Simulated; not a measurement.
**Single-point calculation of TaSi$_{2}$**

System: TaSi$_{2}$ (P6₄22, 9 atoms in the cell).
Method: DFT PBE, scalar-relativistic, plane waves, PAW, no spin polarisation.

The structure derives from an entry of the Crystallography Open Database. Figures and captions count atoms from 1; the log counts them from 0 in places.

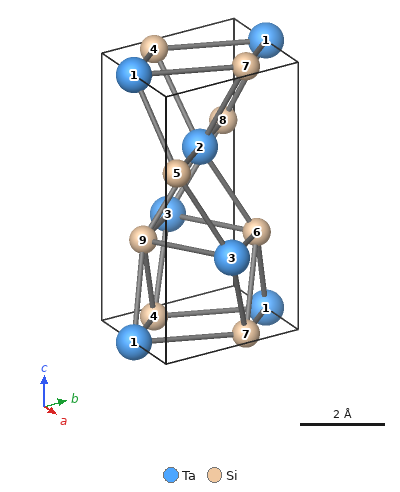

*The structure as given in the input (ball-and-stick view of the cell of the calculation, seen slightly off an axis; atoms are numbered from 1 in the order of the input). An atom can appear more than once, as a periodic image.*

## Input
```yaml
crystal:
  lattice:
    - [4.7839004637, 0.0, 0.0]
    - [-2.3919502318, 4.1429793307, 0.0]
    - [0.0, 0.0, 6.57]
  atoms:
    - { symbol: Ta, position: [0.5, 0.0, 0.0] }
    - { symbol: Ta, position: [0.5, 0.5, 0.6666666667] }
    - { symbol: Ta, position: [0.0, 0.5, 0.3333333333] }
    - { symbol: Si, position: [0.15897, 0.31794, 0.0] }
    - { symbol: Si, position: [0.84103, 0.15897, 0.6666666667] }
    - { symbol: Si, position: [0.68206, 0.84103, 0.3333333333] }
    - { symbol: Si, position: [0.84103, 0.68206, 0.0] }
    - { symbol: Si, position: [0.15897, 0.84103, 0.6666666667] }
    - { symbol: Si, position: [0.31794, 0.15897, 0.3333333333] }
basis:
  ecutwfc: 420
kpoints:
  mp_grid: { grid: [12, 12, 6] }
hamiltonian:
  xc: pbe
scf:
  occupations: { method: gaussian, width: 0.1 }
output:
  forces: true
  stress: true
  eigenvalues: true
  populations: true
```

Machine: 2 threads of AMD EPYC (Zen 3), 189 GiB of memory available, shared host.

Command:
```bash
dft run input.yaml --threads 2 --pin off --max-ram 5120MiB --backend cpu --events-out ev --progress --plain --runs-dir out
```

## What the program printed
```
Engine: dft, x86_64-unknown-linux-gnu
Pseudopotentials: kind: paw
Pseudopotential: Ta, paw, valence charge 13, recommended cutoff 420 eV (normal), Ta.paw
Pseudopotential: Si, paw, valence charge 4, recommended cutoff 420 eV (normal), Si.paw
Functional definition: PBE
  parameter kappa = 0.804
  parameter beta = 0.06672455060314922
  exchange = pbe_x(kappa = kappa, mu = beta*pi^2/3)
  correlation = pbe_c(beta = beta)
Crystal: 9 atoms, lattice volume = 130.215 Å³
Basis set: ecut = 420 eV, 2523 PW (Γ), exchange–correlation on 64×64×90 points (8 copies of the dense FFT grid, shifted against one another)
Bands: 41, of which v1, the nominal top of the filled ones, is band 32 counted from 1 (31 counted from 0)
Symmetry: 12 space group operations
Space group: P6422 (ITA 181), of the structure as read, at distance tolerance 5.1e-5 Å
k-points: 76 of 864 (time reversal used)
Non-local potential: Ta, projectors of the file, l = 0: 3, l = 1: 2, l = 2: 2, l = 3: 1
Non-local potential: Si, projectors of the file, l = 0: 2, l = 1: 2, l = 2: 2
PAW form: soft (Blöchl's): semilocal exchange-correlation on the pseudo side does not see the compensation charge
PAW one-centre angular grid: Ta, 590 points (default); XC on 64 Gauss nodes
PAW one-centre angular grid: Si, 110 points (default); XC on 64 Gauss nodes
Initial density: superposition of atomic densities (neutral atoms: chi_scale 0, normalization atom), corrected by the library's trained network
Initial wavefunctions: pseudopotential atomic-orbital guess
Functional: x = pbe(κ = 0.804, μ = 0.2195149727645171), c = pbe(β = 0.06672455060314922)
SCF iter   1: F=—  HF=-33615.911964 eV  |F-HF|=—  |Δ(HF+E_count)|=         —  Δρ=4.05e-3  dr2=1.31e-2  ethr=1.77e-3  ⟨swp⟩=6.9  Hψ=14578  notcnv=0
preconditioner: auto → Kerker (q_TF=auto, 2.417 Å⁻¹)  [metal: Δε(μ)=0.012 eV  Ē_g=7.359 eV  σ=0.100 eV  W_gap=0.07  n_scr=22 (ndim 8)  ℏωp=20.3 eV  f_vac=0.000  D(μ)=3.43/eV (n_scr^D=22)]
SCF iter   2: F=—  HF=-33615.913075 eV  |F-HF|=—  |Δ(HF+E_count)|=   1.11e-3  Δρ=2.28e-3  dr2=3.46e-3  ethr=2.08e-5  ⟨swp⟩=2.1  Hψ=4431  notcnv=0
SCF iter   3: F=—  HF=-33615.913911 eV  |F-HF|=—  |Δ(HF+E_count)|=   8.36e-4  Δρ=4.89e-4  dr2=2.91e-4  ethr=5.50e-6  ⟨swp⟩=2.0  Hψ=4287  notcnv=0
SCF iter   4: F=—  HF=-33615.913885 eV  |F-HF|=—  |Δ(HF+E_count)|=   2.56e-5  Δρ=9.73e-5  dr2=1.41e-5  ethr=4.62e-7  ⟨swp⟩=2.6  Hψ=4211  notcnv=0
SCF iter   5: F=—  HF=-33615.913937 eV  |F-HF|=—  |Δ(HF+E_count)|=   5.25e-5  Δρ=1.63e-5  dr2=3.43e-7  ethr=2.25e-8  ⟨swp⟩=2.1  Hψ=4336  notcnv=0
SCF iter   6: F=-33615.913937 eV  HF=-33615.913937 eV  |F-HF|=2.87e-9  |Δ(HF+E_count)|=   2.72e-8  Δρ=2.36e-6  dr2=7.50e-9  ethr=1.59e-10  ⟨swp⟩=9.5  Hψ=13276  notcnv=0
SCF 1 converged in 6 iterations: F = -33615.913937 eV  dr2 = 7.50e-9
  greatest PAW one-centre occupation: 1.000 electrons in one spin orbital (limit 2), on the Ta atom at site 1 (counted from 0), in its partial waves of l = 0
```

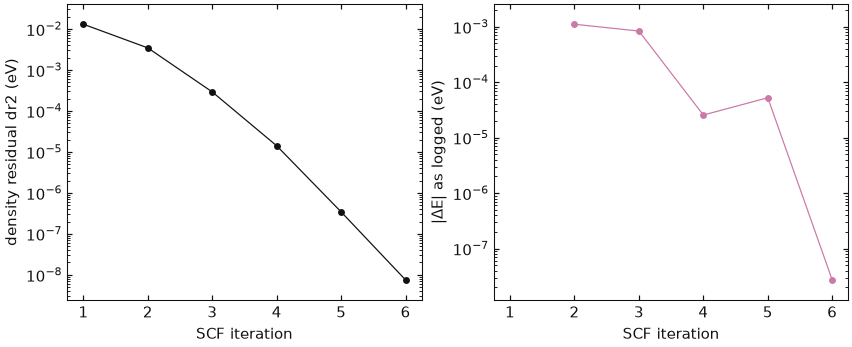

*Convergence of the self-consistent field: density residual dr2 and size of the energy change against the SCF iteration.*

The residual falls at every step.

```
SCF converged after 6 iterations
Free energy (F): -33615.913937 eV
Harris-Foulkes:  -33615.913937 eV  (|F-HF|=2.87e-9)
Internal energy: -33615.896674 eV  (E = F + TS)
E sigma→0 (E₀):  -33615.905306 eV
Entropy (-TS):   -0.017263 eV (-1.918 meV/atom)
Fermi energy:    15.208219 eV
--- Per-component energies (eV) ---
  E_band       = -255.545243
  E_kinetic    = 1362.509882
  E_local      = -2336.867304  (includes V_loc(G=0)·N_el)
  E_nonlocal   = 196.390915
  E_hartree    = 893.928239
  E_xc         = -998.524444
  E_vxc        = -908.951323  (∫ρ·V_xc dr)
  E_paw        = -28267.720782  (= ΣΔE_a)
  E_vpaw       = -356.486940  (= ΣTr[D̂ρ^β])
  E_aug_tail   = 0.000487  (compensation charges beyond the density's cutoff)
  E_ewald      = -4465.613668
  E_smearing   = -0.017263  (= −TS)
  E_closure    = -0.000000  (closes the sum)
  Σ components = -33615.913937   (vs F -33615.913937, Δ=0.00e0)
--- Forces (eV/Å), atoms counted from 1 ---
  atom   1  Ta     0.00000000     0.00000000    -0.00000000
  atom   2  Ta     0.00000000     0.00000000     0.00000000
  atom   3  Ta     0.00000000     0.00000000    -0.00000000
  atom   4  Si    -0.00000000    -0.00516528    -0.00000000
  atom   5  Si     0.00447327    -0.00258264     0.00000000
  atom   6  Si     0.00447327     0.00258264    -0.00000000
  atom   7  Si     0.00000000     0.00516528    -0.00000000
  atom   8  Si    -0.00447327     0.00258264     0.00000000
  atom   9  Si    -0.00447327    -0.00258264    -0.00000000
  max |Σ_I F_I| component: 3.99e-17 eV/Å
--- Stress (GPa, compression-positive) ---
        2.392590      -0.000000      -0.000000
       -0.000000       2.392590       0.000000
       -0.000000       0.000000       2.776082
  P = ⅓ Tr σ = 2.5204 GPa (25.204 kbar)
--- Band table (eV; the first three rows and the last of 76) ---
  k-point 0: bands = ["-52.4411", "-52.4258", "-52.4258", "-19.1315", "-19.1309", "-19.1309", "-19.0635", "-19.0635", "-18.9685", "-18.9647", "-18.9600", "-18.9600", "1.8166", "5.1346", "5.1346", "8.6480", "9.2381", "9.2381", "9.3600", "9.3600", "10.3900", "11.3447", "11.3447", "11.7174", "12.6533", "12.6533", "12.6986", "12.6986", "12.7554", "13.0089", "13.0089", "13.7073", "15.9357", "18.1811", "18.1811", "18.6349", "18.7447", "18.7608", "19.0906", "19.0906", "19.2243"]
  k-point 1: bands = ["-52.4405", "-52.4291", "-52.4231", "-19.1568", "-19.1267", "-19.0980", "-19.0667", "-19.0650", "-18.9756", "-18.9748", "-18.9666", "-18.9433", "1.9256", "4.2591", "6.0061", "8.7402", "8.9655", "9.2597", "9.5601", "9.7247", "10.3597", "10.4789", "11.0967", "11.4172", "12.4877", "12.7410", "12.8661", "12.9533", "12.9884", "13.0991", "13.5394", "13.6560", "16.3078", "17.5590", "18.1682", "18.5407", "18.7518", "18.7862", "19.0118", "19.1736", "19.2218"]
  k-point 2: bands = ["-52.4387", "-52.4327", "-52.4214", "-19.1733", "-19.1135", "-19.0762", "-19.0700", "-19.0615", "-18.9957", "-18.9806", "-18.9717", "-18.9311", "2.2472", "3.4497", "6.7913", "8.7862", "9.0039", "9.3693", "9.3808", "9.8696", "10.2695", "10.4647", "10.5244", "10.8074", "12.4420", "12.6627", "12.8015", "12.9570", "13.0950", "13.2458", "13.5454", "14.9744", "16.8587", "17.7197", "17.7937", "18.1952", "18.6564", "18.6671", "18.8839", "19.1663", "19.1885"]
  k-point 75: bands = ["-52.4359", "-52.4284", "-52.4284", "-19.1728", "-19.1481", "-19.1481", "-19.0420", "-19.0420", "-18.9912", "-18.9582", "-18.9582", "-18.9390", "4.7323", "4.7323", "5.3111", "6.1714", "6.1714", "7.2727", "9.9460", "10.3728", "10.3728", "10.6663", "12.4057", "12.4057", "12.6374", "12.6374", "12.6631", "12.8326", "14.4497", "14.4497", "15.0494", "15.0494", "16.1430", "16.7711", "16.7711", "17.5058", "18.0387", "18.0387", "18.6427", "18.7425", "18.7425"]
--- Löwdin populations: 9 sites ---
  site symbol       q [e]
     0     Ta     12.8599
     1     Ta     12.8599
     2     Ta     12.8599
     3     Si      3.9662
     4     Si      3.9662
     5     Si      3.9662
     6     Si      3.9662
     7     Si      3.9662
     8     Si      3.9662
  spilling = 0.009893 (of n_electrons = 63.000000)
```

## File populations.tsv
```
# site	symbol	l	j	q
# orbitals = lowdin
# n_electrons = 63.000000
# spilling = 0.009893
0	Ta	0_5S	-	1.937886
0	Ta	0_6S	-	0.523898
0	Ta	1_5P	-	5.984011
0	Ta	2_5D	-	4.414077
1	Ta	0_5S	-	1.937886
1	Ta	0_6S	-	0.523898
1	Ta	1_5P	-	5.984011
1	Ta	2_5D	-	4.414077
2	Ta	0_5S	-	1.937886
2	Ta	0_6S	-	0.523898
2	Ta	1_5P	-	5.984011
2	Ta	2_5D	-	4.414077
3	Si	0_3S	-	1.212678
3	Si	1_3P	-	2.753508
4	Si	0_3S	-	1.212678
4	Si	1_3P	-	2.753508
5	Si	0_3S	-	1.212678
5	Si	1_3P	-	2.753508
6	Si	0_3S	-	1.212678
6	Si	1_3P	-	2.753508
7	Si	0_3S	-	1.212678
7	Si	1_3P	-	2.753508
8	Si	0_3S	-	1.212678
8	Si	1_3P	-	2.753508
```

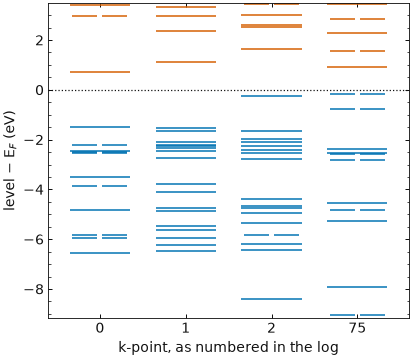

*Kohn–Sham levels near the Fermi level (dotted) at the few k-points that the log prints; levels within 0.02 eV of each other stand side by side.*

The system is metallic on the full mesh.

## Summary

```csv
quantity,value
outcome,converged
space group (tolerance 0.01 Å),P6₄22 (181)
electrons treated,63
free energy,−33615.9139 eV
Fermi energy,15.208 eV
gap on the k-point mesh,none (metallic)
pressure,2.52 GPa
largest force (length of the vector),0.005 eV/Å
wall time,67 s (CPU time 91 s)
peak memory,0.59 GiB
```

## Remarks

Spin–orbit coupling is left out, which matters for Ta.
